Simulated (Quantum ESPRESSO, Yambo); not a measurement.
# Excitons of PbS (Galena): kernels and approximations, part 3 of 3

Aim: the absorption spectrum of PbS (Galena) with electron-hole interaction, and what each part of the kernel does.

Quantum ESPRESSO 7.5 and Yambo 5.3.0; PBE and many-body steps on it, plane waves. Known limits of the many-body steps: not at the basis limit; model gap, bands may invert with spin-orbit coupling; mesh may overstate the screening; no spin-orbit coupling; coarse k mesh; bindings not settled in the k mesh.

So far. Step 10 (Finite momentum (q 3)): The lowest state lies at 2.736 eV.

The database entry behind the starting cell differs from later determinations by our own check (about 0.1 % short), so it need not match the best structure at ambient conditions.

## (12) One G vector in the direct term

Level of this step: Bethe-Salpeter equation on PBE with a scissors shift, plane waves, norm-conserving pseudopotentials (Yambo).

bse11.in reads:

```
optics
bss
bse
em1s
dipoles
rim_cut
RandQpts= 1000000
RandGvec= 1 RL
Chimod= "HARTREE"
BSKmod= "SEX"
BSEmod= "resonant"
BSSmod= "d"
BSENGexx= 30 Ry
BSENGBlk= 1 RL
% BSEQptR
 1 | 1 |
%
% BSEBands
 12 | 20 |
%
% BEnRange
 0 | 4 | eV
%
% BDmRange
 0.1 | 0.1 | eV
%
BEnSteps= 81
% BLongDir
 1 | 0 | 0 |
%
% BndsRnXs
 1 | 115 |
%
NGsBlkXs= 6 Ry
% LongDrXs
 1 | 1 | 1 |
%
% KfnQP_E
 0.3 | 1.0 | 1.0 |
%
WRbsWF
```

Run with:

```sh
$ OMP_NUM_THREADS=1 mpirun -n 4 yambo -F bse11.in -J bse11,bse4_W -C bse11 > bse11.log
```

What it wrote:

```text
 Yambo, version 5.3.0

 [02] CORE Variables Setup
 =========================

  [... cell, symmetries and grids as in the set-up ...]

  [02.05] Energies & Occupations
  ==============================

  [X] === General ===
  [X] Electronic Temperature                        :  0.000000  0.000000 [eV K]
  [X] Bosonic    Temperature                        :  0.000000  0.000000 [eV K]
  [X] Finite Temperature mode                       : no
  [X] El. density                                   :  0.53669E+24 [cm-3]
  [X] Fermi Level                                   :  9.908065 [eV]

  [X] === Gaps and Widths ===
  [X] Conduction Band Min                           :  0.368214 [eV]
  [X] Valence Band Max                              :  0.000000 [eV]
  [X] Filled Bands                                  :  14
  [X] Empty Bands                                   :   15  231
  [X] Direct Gap                                    :  0.368214 [eV]
  [X] Direct Gap localized at k                     :  3
  [X] Indirect Gap                                  :  0.368214 [eV]
  [X] Indirect Gap between kpts                     :  3  3
  [X] Last valence band width                       :  3.438853 [eV]
  [X] 1st conduction band width                     :  4.848504 [eV]

 [03] Transferred momenta grid and indexing
 ==========================================

 IBZ Q-points                                      :   8
 BZ  Q-points                                      :   64

 K/Q-points units:
 rlu = crystal or reduced units; cc = cartesian coordinates; iku = interal k-units

 Q [1]          [rlu]:  0.000000  0.000000  0.000000
 Q [2]          [rlu]:  0.43103E-17  0.43103E-17  0.25000
 Q [3]          [rlu]: -0.86205E-17 -0.86205E-17 -0.50000
[...]
[K+QP] === Gaps and Widths ===
  [K+QP] Conduction Band Min                        :  0.668214 [eV]
  [K+QP] Valence Band Max                           :  0.000000 [eV]
  [K+QP] Filled Bands                               :  14
  [K+QP] Empty Bands                                :   15  231
  [K+QP] Direct Gap                                 :  0.668214 [eV]
  [K+QP] Direct Gap localized at k                  :  3
  [K+QP] Indirect Gap                               :  0.668214 [eV]
  [K+QP] Indirect Gap between kpts                  :  3  3
  [K+QP] Last valence band width                    :  3.438853 [eV]
  [K+QP] 1st conduction band width                  :  4.848504 [eV]

  [coarse-grid] Minimum Bare Gap        [ev]:  0.368214
  [coarse-grid] Minimum Gap Correction  [ev]:  0.300000

  Eqp @ K [1]
  -139.7170  -81.4072  -81.4072  -81.4072  -16.8281  -16.8281  -16.8281  -16.8121
  -16.81207 -13.59532  -6.03815  -2.17100  -2.17100  -2.17100   5.51672   5.51672
   5.516717  7.009459  7.009459  7.009459  8.972974  9.361527  9.361527  9.598259
[...]
Eqp @ K [2]
[...]
Eqp @ K [3]
[...]
Eqp @ K [4]
[...]
Eqp @ K [5]
[...]
[... 2 further k-points ...]
  Eqp @ K [8]
[...]
4.96429   8.45533   8.45533  12.21163  12.38866  13.05602  14.75172  14.75172
   15.93739  17.97506  17.97506  18.09834  18.15809  20.84175  21.70091  22.71178

 [06] Dipoles
 ============

  [06.01] Setup: observables and procedures
  =========================================

  [WARNING] [r,Vnl^pseudo] included in position and velocity dipoles.

  [WARNING] In case H contains other non local terms, these are neglected

 [07] Static Dielectric Matrix
 =============================

    [08.01.05.02] Main kernel loop
    ==============================

    [08.01.05.03] Wave-Function Phases
    ==================================

    [BSE] WF phases found       :  46.87500 [o/o]

   [08.01.06] BSE solver(s) @q1
   ============================

   [08.01.07] Diago Solver @q1
   ===========================

 [11] Game Over & Game summary
```

Hardware: 4 MPI ranks of Arm Neoverse V1, shared host.

The run ended normally, though the input holds a fault or crude settings.

The fault put into this input: one G vector in the direct term.

## (13) Empty states on the mesh, 6×6×6 mesh, 69 bands

This step: Quantum ESPRESSO 7.5; DFT, PBE, plane waves, norm-conserving pseudopotentials.

pw.in reads:

```
&control
  calculation = 'nscf'
  prefix = 'x'
  outdir = 'o'
  pseudo_dir = 'pseudo'
/
&system
  ibrav = 0
  nat = 2
  ntyp = 2
  ecutwfc = 76.0
  nbnd = 69
  force_symmorphic = .true.
/
&electrons
  conv_thr = 1e-9
  electron_maxstep = 80
  diago_full_acc = .true.
  diago_thr_init = 5e-6
/
ATOMIC_SPECIES
  Pb 207.2 Pb.upf
  S 32.06 S.upf
CELL_PARAMETERS angstrom
  0.0000000000 2.9657500000 2.9657500000
  2.9657500000 -0.0000000000 2.9657500000
  2.9657500000 2.9657500000 0.0000000000
ATOMIC_POSITIONS crystal
  Pb 0.0000000000 0.0000000000 0.0000000000
  S 0.5000000000 0.5000000000 0.5000000000
K_POINTS automatic
  6 6 6 0 0 0
```

Run with:

```sh
$ OMP_NUM_THREADS=1 mpirun -n 4 pw.x -nk 4 -in pw.in > pw.out
```

What it wrote:

```text
[banner, memory and clock lines left out]
Program PWSCF v.7.5 starts

     Atomic positions and unit cell read from directory:
     o/x.save/

     Message from routine setup:
     using ibrav=0 with symmetry is DISCOURAGED, use correct ibrav instead

     G-vector sticks info

     bravais-lattice index     =            0
     lattice parameter (alat)  =       7.9259  a.u.
     unit-cell volume          =     352.0710 (a.u.)^3
     number of atoms/cell      =            2
     number of atomic types    =            2
     number of electrons       =        28.00
[...]
55.2740  55.2740  55.2740  59.4190  61.4278

          k = 0.1179 0.1179-0.1179 (  3906 PWs)   bands (ev):

[...]
57.1164  57.1902  57.1902  60.5421  60.5421

          k = 0.2357 0.2357-0.2357 (  3897 PWs)   bands (ev):

[...]
46.4717  47.6610  48.7303  48.7303  50.3445  50.4230  50.4230  51.3947
    51.3947  52.6921  53.8670  53.8670  54.9408  56.9981  56.9981  58.5101
    59.1339  59.1339  60.5055  60.7845  61.3449

          k =-0.3536-0.3536 0.3536 (  3906 PWs)   bands (ev):

     [... further k-points ...]

     highest occupied, lowest unoccupied level (ev):     9.9081   10.2763

     XML data file, pseudopotentials, collected wavefunctions
```

Run time: 10 s. Hardware: 4 MPI ranks; peak memory 0.28 GiB.

This step gave:

```yaml
gap: 0.3682 eV
k_of_the_valence_top: 0, 0, -0.5
k_of_the_conduction_bottom: 0, 0, -0.5
least_direct_gap: 0.3682 eV
k_points_computed: 16
lowest_point_of_the_top_converged_band_above_the_valence_top: 50.3986 eV
```

On this mesh the gap is 0.368 eV.

## (14) Conversion and set-up

This step: Yambo 5.3.0; conversion and set-up on PBE, plane waves, norm-conserving pseudopotentials.

Run with:

```sh
$ (cd o/x.save; p2y > p2y.log; mv SAVE ../..); yambo > setup.log
```

What it wrote:

```text
 Yambo, version 5.3.0

 [02] CORE Variables Setup
 =========================

  [02.01] Unit cells
  ==================

  Cell kind             :  FCC
  Atoms in the cell     :  Pb  S
  number of Pb atoms    :  1
  number of S  atoms    :  1

  List of atomic masses
  Mass of Pb    :  207.2000
  Mass of S     :  32.06000

  List of atomic coordinates    : [cc]
  Pb1       :  0.000000  0.000000  0.000000  order 1
  S1       :  5.604455  5.604455  5.604455  order 2

  Alat factors          :  5.604455  5.604455  5.604455 [a.u.]
  Direct lattice volume :  352.0710 [a.u.]
[...]
Q [ 1]         [rlu]:  0.000000  0.000000  0.000000
 Q [ 2]         [rlu]: -0.37512E-17 -0.37512E-17  0.16667
 Q [ 3]         [rlu]: -0.75025E-17 -0.75025E-17  0.33333
[...]
Q [ 8]         [rlu]: -0.86205E-17  0.16667     -0.33333
 Q [ 9]         [rlu]:  0.35258E-16  0.16667     -0.16667
 Q [10]         [rlu]: -0.13709E-16  0.33333      0.33333
     [... 4 further rows ...]
 Q [15]         [rlu]:  0.166667  0.333333 -0.333333
 Q [16]         [rlu]:  0.166667 -0.500000 -0.333333

  [03.01] X indexes
  =================

   [03.01.01] Sigma indexes
   ========================

 [06] Game Over & Game summary
```

## (15) k mesh (6×6×6)

This step: Bethe-Salpeter equation on PBE with a scissors shift, plane waves, norm-conserving pseudopotentials.

bse13.in, as its differences from bse11.in of step 12:

```diff
@@ -13,3 +13,3 @@
 BSENGexx= 30 Ry
-BSENGBlk= 1 RL
+BSENGBlk= 4 Ry
 % BSEQptR
@@ -31,5 +31,5 @@
 % BndsRnXs
- 1 | 115 |
+ 1 | 69 |
 %
-NGsBlkXs= 6 Ry
+NGsBlkXs= 4 Ry
 % LongDrXs
```

Run with:

```sh
$ OMP_NUM_THREADS=1 mpirun -n 4 yambo -F bse13.in -J bse13 -C bse13 > bse13.log
```

What it wrote:

```text
 Yambo, version 5.3.0

 [02] CORE Variables Setup
 =========================

  [... cell, symmetries and grids as in the set-up ...]

  [02.05] Energies & Occupations
  ==============================

  [X] === General ===
  [X] Electronic Temperature                        :  0.000000  0.000000 [eV K]
  [X] Bosonic    Temperature                        :  0.000000  0.000000 [eV K]
  [X] Finite Temperature mode                       : no
  [X] El. density                                   :  0.53669E+24 [cm-3]
[...]
[08.01.04] Independent Particles properties @q1
   ===============================================

   ==========================================================

   [BSE] Exchange components :   965
   [BSE] Correlation components :    65   385

    [08.01.05.01] Screened interaction header I/O
    =============================================

    [08.01.05.02] Main kernel loop
    ==============================

    [08.01.05.03] Wave-Function Phases
    ==================================

    [BSE] WF phases found       :  63.19444 [o/o]

   [08.01.06] BSE solver(s) @q1
   ============================

   [08.01.07] Diago Solver @q1
   ===========================

 [11] Game Over & Game summary
```

Numbers from this step:

- transitions in the window: 3888
- direct gap of the transition levels: 0.6682 eV
- lowest state: 0.6215 eV
- first strong exciton (over a fiftieth of the strongest listed): 0.6239 eV
- binding of the lowest state below the direct gap: 0.04669 eV
- Coulomb term of one mesh cell: 0.06815 eV

The binding is 0.69 times the screened Coulomb term of one mesh cell (0.07 eV), so it is not shown settled.

The lowest state lies at 0.622 eV, 0.047 eV under the direct gap.

The program warns that the window of bands cuts a degenerate level, which breaks the symmetry of states and spectrum.

## (16) The runs together

```tsv
run	mesh	transitions	broadening (eV)	direct gap (eV)	lowest state (eV)	binding (eV)	mesh cell's term (eV)	tallest peak (eV)	height
excitons	4×4×4	1152	0.1	0.668	0.654	0.014	0.047	0.65	109
levels from G0W0	4×4×4	1152	0.1	0.668	0.654	0.014	0.047	0.65	108
triplet (no exchange term)	4×4×4	1152	0.1	0.668	0.624	0.044	0.047	-	-
beyond Tamm-Dancoff	4×4×4	1152	0.1	0.668	0.653	0.015	0.047	0.65	104
finite momentum (q 2)	4×4×4	1152	0.1	-	1.824	-	-	-	-
finite momentum (q 3)	4×4×4	1152	0.1	-	2.736	-	-	3.80	1.26
RPA with local fields (no direct term)	4×4×4	1152	0.1	0.668	-	-	-	0.70	103
k mesh (6×6×6)	6×6×6	3888	0.1	0.668	0.622	0.047	0.068	3.10	68.3
```

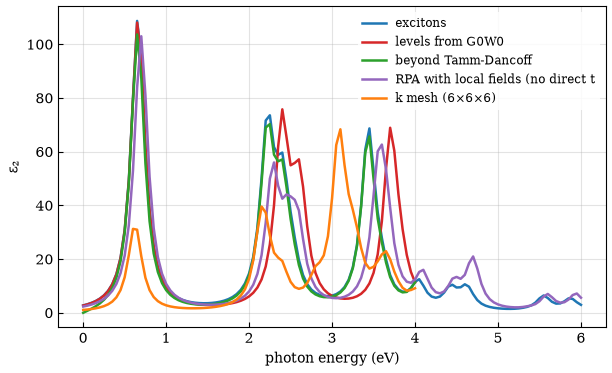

The spectra of the runs.

## (17) Outcome

| Quantity | Value |
| --- | --- |
| excitons | lowest state 0.654 eV (not settled in the k mesh) |
| levels from G0W0 | lowest state 0.654 eV (not settled in the k mesh) |
| triplet (no exchange term) | lowest state 0.624 eV (not settled in the k mesh) |
| beyond Tamm-Dancoff | lowest state 0.653 eV (not settled in the k mesh) |
| finite momentum (q 2) | lowest state 1.824 eV (not settled in the k mesh) |
| finite momentum (q 3) | lowest state 2.736 eV (not settled in the k mesh) |
| RPA with local fields (no direct term) | tallest peak 0.7 eV |
| k mesh (6×6×6) | lowest state 0.622 eV (not settled in the k mesh) |

What this shows: On the 4×4×4 mesh the lowest exciton lies at 0.654 eV, 0.014 eV below the direct gap; one cell of the mesh carries a screened Coulomb term of 0.05 eV, so this binding is not shown settled. That state is dark or weak; the first strong one lies at 0.662 eV. Bindings below are those of the lowest state. Levels from G0W0, against «excitons (4×4×4)»: the lowest state stays within 0.01 eV (keys changed: KfnQP_E, BEnRange and BEnSteps). Triplet (no exchange term), against «excitons (4×4×4)»: the lowest state moves by −0.030 eV (keys changed: BSENGexx, BEnRange and BEnSteps). Triplets are dark. Beyond Tamm-Dancoff, against «excitons (4×4×4)»: the lowest state stays within 0.01 eV (keys changed: BSEmod, BEnRange and BEnSteps). Finite momentum (q 2), against «excitons (4×4×4)»: the lowest state moves by +1.170 eV (keys changed: BSEQptR, BEnRange and BEnSteps). Finite momentum (q 3), against «excitons (4×4×4)»: the lowest state moves by +2.082 eV (keys changed: BSEQptR, BEnRange and BEnSteps). RPA with local fields (no direct term), against «excitons (4×4×4)»: the tallest peak goes from 0.65 eV to 0.70 eV (keys changed: BSKmod, BSSmod and BSHayTrs). k mesh (6×6×6), against «excitons (4×4×4)»: the lowest state moves by −0.032 eV (keys changed: BndsRnXs, NGsBlkXs, BSENGBlk, BEnRange, BEnSteps and the mesh). A rigid shift treats all transitions alike. In the G0W0 table the openings from the upper filled bands to the empty bands at the same k run from +0.30 to +0.82 eV (median +0.76), where the shift is +0.30 eV, so peaks stand off by such differences. Lines within a few meV of each other can be one level split by numerical noise, or distinct levels. Screening is static and electronic alone, and only transitions inside the band window count. The 4×4×4 mesh is coarse for this cell, which bears on the long-range parts of exchange and screening. Where an edge is built on 6p states of lead, bismuth or thallium, scalar-relativistic gaps usually stand too wide, by a few tenths to over one eV. The RPA ε∞ on this mesh reaches over 25; with a narrow direct gap a coarse mesh can overstate it, and the correction is then too small. The many-body steps are scalar-relativistic: spin-orbit coupling is not in them.

[Paths, hosts, dates, memory and timing lines, banners, echoed tables and standing remarks are left out of the program output.]

[Logs are printed without paths, hosts, clocks, repeated set-up lines and the standing remarks that a program may print on its own settings, such as how far it seeks lower states.]

[Runs of the session that timed out or met a known fault of the program may be left out.]

[Hosts, paths, dates, database ids (printed as entryN), source tags and the programs' standing remarks are cut or masked in the printed files.]
